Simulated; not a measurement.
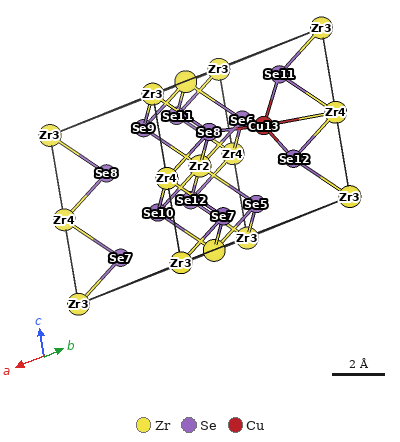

The structure (ball-and-stick view of the cell of the calculation, seen at an oblique angle; atoms are numbered from 1 in the order of the input). Near neighbours in the crystal (not all of them lie inside the picture): Zr has 6 Se at 2.68 Å; Zr has 1 Cu at 2.82 Å and 6 Se at 2.68 Å; Se has 3 Zr at 2.68 Å; Se has 1 Cu at 2.12 to 2.13 Å and 3 Zr at 2.68 Å; Cu has 3 Se at 2.12 to 2.13 Å and 1 Zr at 2.82 Å.

**Single-point calculation of Zr4CuSe8**

Zr4CuSe8 (defect cell, 13 atoms in the cell), computed with DFT PBE+D3(BJ), scalar-relativistic, plane waves, PAW, PAW set soft_1, no spin polarisation.

The structure derives from an entry of the Crystallography Open Database. Figures and captions count atoms from 1; the log counts them from 0 in places.

Output
```
Engine: dft, x86_64-unknown-linux-gnu
Pseudopotentials: kind: paw
Pseudopotential: Zr, paw, valence charge 12, recommended cutoff 420 eV (normal), [file]
Pseudopotential: Se, paw, valence charge 16, recommended cutoff 420 eV (normal), [file]
Pseudopotential: Cu, paw, valence charge 19, recommended cutoff 420 eV (normal), [file]
Functional definition: PBE
  parameter kappa = 0.804
  parameter beta = 0.06672455060314922
  exchange = pbe_x(kappa = kappa, mu = beta*pi^2/3)
  correlation = pbe_c(beta = beta)
Crystal: 13 atoms, lattice volume = 291.826 Å³
Basis set: ecut = 420 eV, 5717 PW (Γ), exchange–correlation on 96×96×100 points (8 copies of the dense FFT grid, shifted against one another)
Bands: 117, of which v1, the nominal top of the filled ones, is band 98 counted from 1 (97 counted from 0)
Symmetry: 1 space group operations
Space group: P1 (ITA 1), of the structure as read, at distance tolerance 6.6e-5 Å
k-points: 112 of 216 (time reversal used)
Non-local potential: Zr, projectors of the file, l = 0: 3, l = 1: 2, l = 2: 2, l = 3: 1
Non-local potential: Se, projectors of the file, l = 0: 2, l = 1: 2, l = 2: 3, l = 3: 1
Non-local potential: Cu, projectors of the file, l = 0: 3, l = 1: 2, l = 2: 3, l = 3: 1
PAW form: soft (Blöchl's): semilocal exchange-correlation on the pseudo side does not see the compensation charge
PAW one-centre angular grid: Zr, 590 points (default); XC on 64 Gauss nodes
PAW one-centre angular grid: Se, 590 points (default); XC on 64 Gauss nodes
PAW one-centre angular grid: Cu, 590 points (default); XC on 64 Gauss nodes
Initial density: superposition of atomic densities (chi_scale 0.1, normalization cell, long waves kept (reshape's long-wave potential 0.06 eV rms))
Initial wavefunctions: pseudopotential atomic-orbital guess
Functional: x = pbe(κ = 0.804, μ = 0.2195149727645171), c = pbe(β = 0.06672455060314922)
SCF iter   1: F=—  HF=-67146.646334 eV  |F-HF|=—  |Δ(HF+E_count)|=         —  Δρ=9.95e-2  dr2=9.94e1  ethr=3.10e-3  ⟨swp⟩=5.2  Hψ=43975  notcnv=0
preconditioner: auto → LDOS  [metal: Δε(μ)=0.011 eV  Ē_g=6.851 eV  σ=0.150 eV  W_gap=0.04  n_scr=70 (ndim 8)  ℏωp=18.8 eV  f_vac=0.012  D(μ)=8.29/eV (n_scr^D=58)  β→1.0]
SCF iter   2: F=—  HF=-67136.265739 eV  |F-HF|=—  |Δ(HF+E_count)|=    1.04e1  Δρ=4.63e-2  dr2=1.50e1  ethr=3.10e-3  ⟨swp⟩=4.0  Hψ=30057  notcnv=0  defer=1024
SCF iter   3: F=—  HF=-67133.620065 eV  |F-HF|=—  |Δ(HF+E_count)|=    2.65e0  Δρ=1.34e-2  dr2=6.01e-1  ethr=3.10e-3  ⟨swp⟩=3.7  Hψ=25900  notcnv=0  defer=1050
SCF iter   4: F=—  HF=-67133.488432 eV  |F-HF|=—  |Δ(HF+E_count)|=   1.32e-1  Δρ=6.76e-3  dr2=9.55e-2  ethr=3.08e-4  ⟨swp⟩=2.2  Hψ=25638  notcnv=0  defer=1046
SCF iter   5: F=—  HF=-67133.481490 eV  |F-HF|=—  |Δ(HF+E_count)|=   6.94e-3  Δρ=3.81e-3  dr2=2.46e-2  ethr=4.90e-5  ⟨swp⟩=2.0  Hψ=24030  notcnv=0  defer=1031
SCF iter   6: F=—  HF=-67133.477255 eV  |F-HF|=—  |Δ(HF+E_count)|=   4.24e-3  Δρ=5.96e-4  dr2=1.03e-3  ethr=1.26e-5  ⟨swp⟩=2.0  Hψ=23402  notcnv=0  defer=1031
SCF iter   7: F=—  HF=-67133.477491 eV  |F-HF|=—  |Δ(HF+E_count)|=   2.37e-4  Δρ=2.21e-4  dr2=2.37e-4  ethr=5.29e-7  ⟨swp⟩=2.0  Hψ=19682  notcnv=0  defer=1031
SCF iter   8: F=—  HF=-67133.477517 eV  |F-HF|=—  |Δ(HF+E_count)|=   2.59e-5  Δρ=1.02e-4  dr2=4.01e-5  ethr=1.22e-7  ⟨swp⟩=2.0  Hψ=22682  notcnv=0  defer=1031
SCF iter   9: F=—  HF=-67133.477404 eV  |F-HF|=—  |Δ(HF+E_count)|=   1.13e-4  Δρ=2.08e-5  dr2=2.19e-6  ethr=2.06e-8  ⟨swp⟩=2.0  Hψ=16037  notcnv=0  defer=1031
SCF iter  10: F=—  HF=-67133.477404 eV  |F-HF|=—  |Δ(HF+E_count)|=   2.18e-7  Δρ=1.41e-5  dr2=5.33e-7  ethr=1.12e-9  ⟨swp⟩=2.0  Hψ=21127  notcnv=0  defer=1031
SCF iter  11: F=—  HF=-67133.477404 eV  |F-HF|=—  |Δ(HF+E_count)|=   9.90e-9  Δρ=9.16e-6  dr2=1.75e-7  ethr=2.73e-10  ⟨swp⟩=2.0  Hψ=15535  notcnv=0  defer=1031
SCF iter  12: F=-67133.477404 eV  HF=-67133.477404 eV  |F-HF|=2.52e-9  |Δ(HF+E_count)|=   2.66e-8  Δρ=1.08e-6  dr2=4.05e-9  ethr=5.13e-11  ⟨swp⟩=15.2  Hψ=99476  notcnv=0
SCF 1 converged in 12 iterations: F = -67133.477404 eV  dr2 = 4.05e-9
  greatest PAW one-centre occupation: 1.000 electrons in one spin orbital (limit 2), on the Se atom at site 10 (counted from 0), in its partial waves of l = 2
```

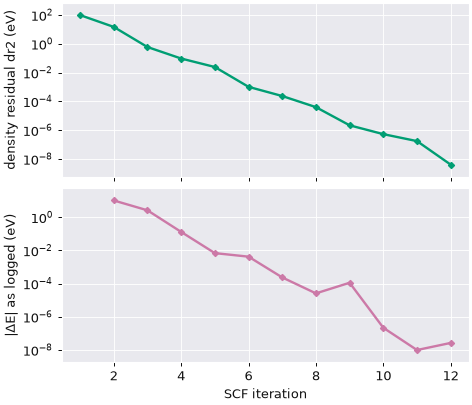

Convergence of the self-consistent field: density residual dr2 and size of the energy change against the SCF iteration. The residual falls at every step.

```
SCF converged after 12 iterations
Free energy (F): -67133.477404 eV
Harris-Foulkes:  -67133.477404 eV  (|F-HF|=2.52e-9)
Internal energy: -67133.428329 eV  (E = F + TS)
E sigma→0 (E₀):  -67133.452866 eV
Entropy (-TS):   -0.049075 eV (-3.775 meV/atom)
Fermi energy:    10.762382 eV
--- Per-component energies (eV) ---
  E_band       = -3845.074545
  E_kinetic    = 2427.561470
  E_local      = -30313.616719  (includes V_loc(G=0)·N_el)
  E_nonlocal   = -1648.714947
  E_hartree    = 14935.713702
  E_xc         = -1378.767155
  E_vxc        = -1556.779040  (∫ρ·V_xc dr)
  E_paw        = -30711.525876  (= ΣΔE_a)
  E_vpaw       = -2624.946416  (= ΣTr[D̂ρ^β])
  E_aug_tail   = -0.002092  (compensation charges beyond the density's cutoff)
  E_ewald      = -20438.499055
  E_disp       = -5.577657  (pairwise vdW)
  E_smearing   = -0.049075  (= −TS)
  E_closure    = -0.000000  (closes the sum)
  Σ components = -67133.477404   (vs F -67133.477404, Δ=0.00e0)
--- Forces (eV/Å), atoms counted from 1 ---
  atom   1  Zr    -0.37836426    -0.23257939     0.27387330
  atom   2  Zr    -0.05116014    -0.01589707    -0.00406171
  atom   3  Zr     0.09266413     0.50757531     0.17119536
  atom   4  Zr     0.38334504    -0.22914462     0.43033584
  atom   5  Se     0.11684261     0.02709761    -0.03009427
  atom   6  Se     0.03595899     0.05443485     0.04811437
  atom   7  Se     0.00039730    -0.10346216     0.10915801
  atom   8  Se    -1.29592623    -0.67297356    -2.01176995
  atom   9  Se    -0.08608806    -0.09145557    -0.10927631
  atom  10  Se     0.06217432     0.08045314    -0.08611097
  atom  11  Se    -1.21853836     2.40193939     0.81750622
  atom  12  Se     1.41915055    -2.27450454     0.77896680
  atom  13  Cu     0.91954449     0.54851454    -0.38782098
  max |Σ_I F_I| component: 1.57e-5 eV/Å
--- Stress (GPa, compression-positive) ---
        2.049076      -1.424119       0.915320
       -1.424119       3.661821       0.487641
        0.915320       0.487641       5.530663
  P = ⅓ Tr σ = 3.7472 GPa (37.472 kbar)
--- Band table (eV; the first three rows and the last of 112) ---
  k-point 0: bands = ["-102.6298", "-60.1644", "-60.1402", "-59.7794", "-39.0980", "-39.0060", "-38.9930", "-38.9512", "-37.3398", "-37.3202", "-37.3169", "-37.3100", "-37.2965", "-37.2891", "-37.2882", "-37.2877", "-37.2847", "-37.2669", "-37.2660", "-37.2653", "-37.2618", "-37.2380", "-37.2342", "-36.7595", "-36.7544", "-36.7536", "-36.7427", "-36.7402", "-36.7114", "-36.7072", "-36.7054", "-36.7048", "-36.7014", "-36.6994", "-36.6992", "-36.6980", "-36.6951", "-36.6923", "-36.6903", "-36.6894", "-36.6881", "-36.6846", "-36.6817", "-36.6811", "-36.6771", "-36.6745", "-36.6716", "-36.6700", "-17.2514", "-17.2244", "-17.1719", "-17.1212", "-17.0671", "-17.0442", "-17.0286", "-17.0144", "-16.9993", "-16.9894", "-16.9597", "-16.9577", "-3.7530", "-2.8938", "-2.5893", "-2.4882", "-2.0845", "-1.8703", "-1.6799", "-1.6651", "4.0047", "4.9405", "5.1019", "5.2168", "5.6059", "5.6643", "5.8248", "5.9948", "6.4672", "6.6971", "7.0034", "7.0652", "7.2288", "7.4306", "7.5519", "7.5945", "7.7176", "7.7401", "7.8909", "7.9855", "8.0504", "8.9574", "9.1429", "9.2067", "9.4817", "9.5236", "10.1285", "10.1468", "10.2848", "10.4282", "10.5209", "10.5458", "11.3533", "11.3851", "11.5925", "12.9437", "12.9630", "13.0130", "13.3349", "13.3581", "13.4262", "13.6668", "13.8339", "14.1497", "14.5197", "14.5418", "14.6669", "14.9142", "15.0039"]
  k-point 1: bands = ["-102.6298", "-60.1644", "-60.1402", "-59.7794", "-39.0980", "-39.0058", "-38.9932", "-38.9513", "-37.3398", "-37.3202", "-37.3169", "-37.3100", "-37.2965", "-37.2890", "-37.2882", "-37.2877", "-37.2847", "-37.2669", "-37.2660", "-37.2653", "-37.2618", "-37.2380", "-37.2342", "-36.7595", "-36.7544", "-36.7536", "-36.7427", "-36.7402", "-36.7114", "-36.7072", "-36.7054", "-36.7048", "-36.7014", "-36.6993", "-36.6992", "-36.6980", "-36.6951", "-36.6923", "-36.6903", "-36.6894", "-36.6881", "-36.6846", "-36.6818", "-36.6811", "-36.6771", "-36.6745", "-36.6716", "-36.6700", "-17.2408", "-17.2185", "-17.1621", "-17.1205", "-17.0724", "-17.0421", "-17.0296", "-17.0171", "-17.0015", "-16.9940", "-16.9719", "-16.9602", "-3.6989", "-2.9082", "-2.6256", "-2.4574", "-2.0914", "-1.8838", "-1.7139", "-1.6877", "4.1183", "5.0435", "5.1984", "5.3469", "5.6181", "5.6592", "5.8295", "5.9911", "6.4180", "6.7199", "6.9356", "7.0423", "7.1685", "7.4539", "7.5536", "7.5961", "7.6813", "7.8371", "7.9632", "8.0212", "8.0793", "8.8318", "8.9533", "9.0261", "9.1336", "9.3348", "9.6664", "9.9355", "10.2168", "10.5583", "10.6753", "10.7372", "11.3920", "11.6254", "11.7422", "12.8099", "12.8758", "12.9248", "13.2073", "13.2544", "13.2965", "13.7040", "13.9801", "14.1786", "14.3789", "14.5214", "14.9419", "15.1776", "15.2761"]
  k-point 2: bands = ["-102.6298", "-60.1644", "-60.1402", "-59.7794", "-39.0979", "-39.0054", "-38.9935", "-38.9514", "-37.3398", "-37.3202", "-37.3169", "-37.3100", "-37.2965", "-37.2890", "-37.2882", "-37.2878", "-37.2847", "-37.2669", "-37.2660", "-37.2653", "-37.2618", "-37.2380", "-37.2342", "-36.7595", "-36.7544", "-36.7536", "-36.7427", "-36.7402", "-36.7114", "-36.7072", "-36.7054", "-36.7048", "-36.7014", "-36.6993", "-36.6992", "-36.6980", "-36.6951", "-36.6923", "-36.6903", "-36.6894", "-36.6881", "-36.6846", "-36.6818", "-36.6811", "-36.6771", "-36.6745", "-36.6716", "-36.6700", "-17.2144", "-17.2052", "-17.1438", "-17.1175", "-17.0815", "-17.0398", "-17.0313", "-17.0237", "-17.0066", "-17.0037", "-17.0025", "-16.9636", "-3.5597", "-2.9852", "-2.6823", "-2.3779", "-2.1327", "-1.8968", "-1.7753", "-1.7406", "4.3907", "5.2098", "5.4097", "5.5562", "5.6293", "5.7681", "5.8737", "6.0272", "6.2824", "6.7484", "6.9117", "6.9963", "7.0992", "7.3937", "7.5100", "7.5939", "7.7324", "7.9023", "7.9493", "8.0818", "8.2829", "8.4182", "8.5375", "8.7218", "8.8415", "8.9967", "9.0392", "9.5086", "9.9517", "10.6990", "11.1431", "11.2201", "11.2625", "12.0198", "12.0650", "12.4224", "12.4514", "12.6770", "12.8925", "13.1809", "13.1953", "13.8321", "14.1508", "14.3126", "14.4327", "14.7943", "14.9673", "15.0644", "15.4315"]
  k-point 111: bands = ["-102.6298", "-60.1644", "-60.1402", "-59.7794", "-39.0978", "-39.0053", "-38.9937", "-38.9515", "-37.3398", "-37.3201", "-37.3169", "-37.3100", "-37.2965", "-37.2890", "-37.2882", "-37.2877", "-37.2847", "-37.2668", "-37.2660", "-37.2654", "-37.2618", "-37.2380", "-37.2342", "-36.7595", "-36.7544", "-36.7536", "-36.7427", "-36.7402", "-36.7114", "-36.7072", "-36.7054", "-36.7048", "-36.7014", "-36.6994", "-36.6992", "-36.6980", "-36.6951", "-36.6923", "-36.6903", "-36.6894", "-36.6882", "-36.6846", "-36.6818", "-36.6811", "-36.6771", "-36.6745", "-36.6716", "-36.6700", "-17.1995", "-17.1926", "-17.1474", "-17.1096", "-17.0722", "-17.0532", "-17.0330", "-17.0242", "-17.0222", "-17.0103", "-17.0061", "-16.9653", "-3.2139", "-2.9779", "-2.9174", "-2.2278", "-2.0612", "-2.0575", "-1.9879", "-1.8542", "4.6532", "5.0829", "5.3443", "5.7053", "5.8552", "6.0399", "6.1638", "6.4310", "6.5276", "6.7002", "6.8443", "6.9558", "7.0671", "7.1162", "7.3494", "7.5640", "7.7193", "7.7976", "7.8409", "7.9671", "8.0656", "8.1461", "8.2542", "8.4093", "8.9350", "8.9805", "9.0221", "9.1347", "9.2724", "10.9264", "11.0426", "11.7560", "11.8136", "12.4069", "12.5376", "12.6240", "12.6954", "12.7576", "13.0190", "13.1274", "13.1569", "13.5781", "13.8886", "14.0090", "14.0574", "14.3566", "14.4094", "15.0456", "15.1195"]
```

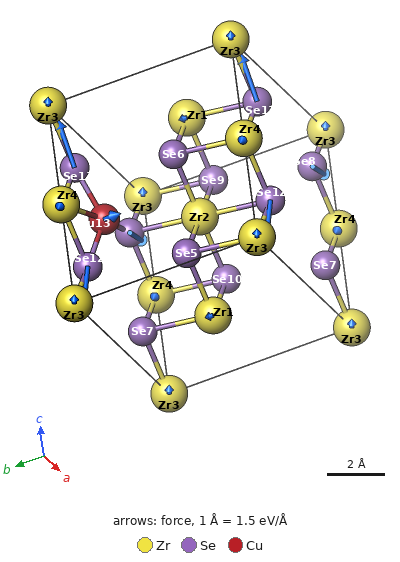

Forces on the atoms as blue arrows (ball-and-stick view of the cell of the calculation, seen at an oblique angle; atoms are numbered from 1 in the order of the input); the smallest are left out. The largest act on Se11 (2.81 eV/Å); Se12 (2.79 eV/Å); Se8 (2.49 eV/Å); Cu13 (1.14 eV/Å). The geometry is not a stationary point of this energy.

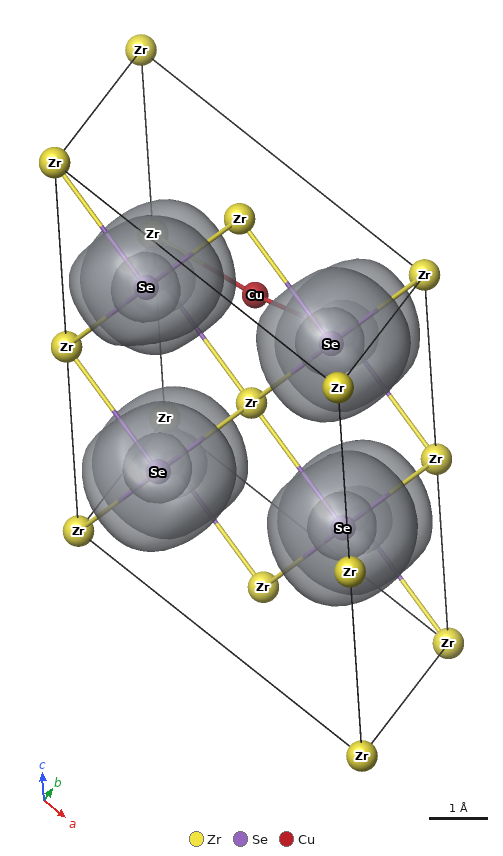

Isosurface of the electron localisation function at 0.65 (grey), seen slightly off an axis. Only the valence region is drawn (cores and ρ < 0.01 e/Å³ removed). Sticks mark near contacts. The outline is the calculation cell. Values along the shortest contacts: Cu–Se (2.12 Å): the ELF is about 0.45 at the midpoint. Zr–Se (2.68 Å): the ELF is about 0.45 at the midpoint; no shared pair; the contact is polar. Core electrons are frozen (PAW), so the fields are smoothed inside the atomic spheres.

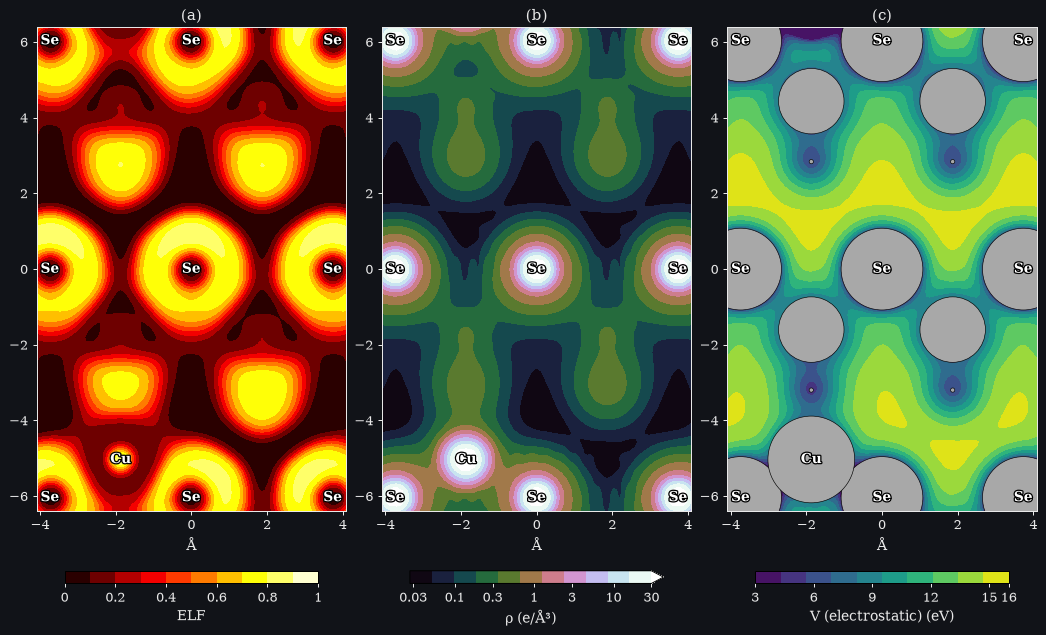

(a) ELF; (b) valence charge density (pseudo); (c) electrostatic potential energy of an electron on the (110) plane of the calculation cell. Grey discs, where drawn, cover atomic cores. Atoms in the plane: Se and Cu. Cu–Se (2.12 Å): ρ is about 0.76 e/Å³ halfway; the ELF is about 0.45 at the midpoint. Away from the nuclei the density in this plane falls to 0.03 e/Å³ at its lowest. The strong features right at Cu lie inside the PAW spheres (semicore, d or f shells) and say nothing about bonding. Outside the cores the potential energy rises away from the atoms and is highest about 2.1 Å from the nearest atoms; outside the discs it spans about 12 eV, and its zero is arbitrary.

The run was set up as follows.

Input
```yaml
crystal:
  lattice:
    - [-1.8680472081, -3.2355526754, -6.0352753943]
    - [-1.8680472081, -3.2355526754, 6.0352753943]
    - [-3.7360944162, 6.4711053508, 0.0]
  atoms:
    - { symbol: Zr, position: [0.5, 0.5, 0.0] }
    - { symbol: Zr, position: [0.5, 0.5, 0.5] }
    - { symbol: Zr, position: [0.0, 0.0, 0.0] }
    - { symbol: Zr, position: [0.0, 0.0, 0.5] }
    - { symbol: Se, position: [0.2009307974, 0.4657358693, 0.1666666667] }
    - { symbol: Se, position: [0.2009307974, 0.4657358693, 0.6666666667] }
    - { symbol: Se, position: [0.7009307974, 0.9657358693, 0.1666666667] }
    - { symbol: Se, position: [0.7009307974, 0.9657358693, 0.6666666667] }
    - { symbol: Se, position: [0.7990692026, 0.5342641307, 0.8333333333] }
    - { symbol: Se, position: [0.7990692026, 0.5342641307, 0.3333333333] }
    - { symbol: Se, position: [0.2990692026, 0.0342641307, 0.8333333333] }
    - { symbol: Se, position: [0.2990692026, 0.0342641307, 0.3333333333] }
    - { symbol: Cu, position: [0.382402536, -0.0490692026, 0.5833333333] }
basis:
  ecutwfc: 420
kpoints:
  mp_grid: { grid: [6, 6, 6] }
hamiltonian:
  xc: pbe
  pseudopotentials: { kind: paw, paw: { folder: soft_1 } }
  dispersion: d3bj
scf:
  occupations: { method: gaussian, width: 0.15 }
output:
  forces: true
  stress: true
  eigenvalues: true
  write_density: true
  write_potential: true
  elf: true
  volumetric_format: npy
```

Launch command:
```bash
dft run input.yaml --threads 4 --pin off --max-ram 8192MiB --backend cpu --events-out ev --progress --plain --runs-dir out
```

Summary

```tsv
quantity	value
outcome	converged
electrons treated	195
free energy	−67133.4774 eV
Fermi energy	10.762 eV
gap on the k-point mesh	none (metallic)
pressure	3.75 GPa
largest force (length of the vector)	2.815 eV/Å
hardware	4 threads of Intel Xeon @ 2.60GHz (Ice Lake), 24 GiB of memory available, shared host
wall time	2.7 min (CPU time 11 min)
peak memory	2.8 GiB
```
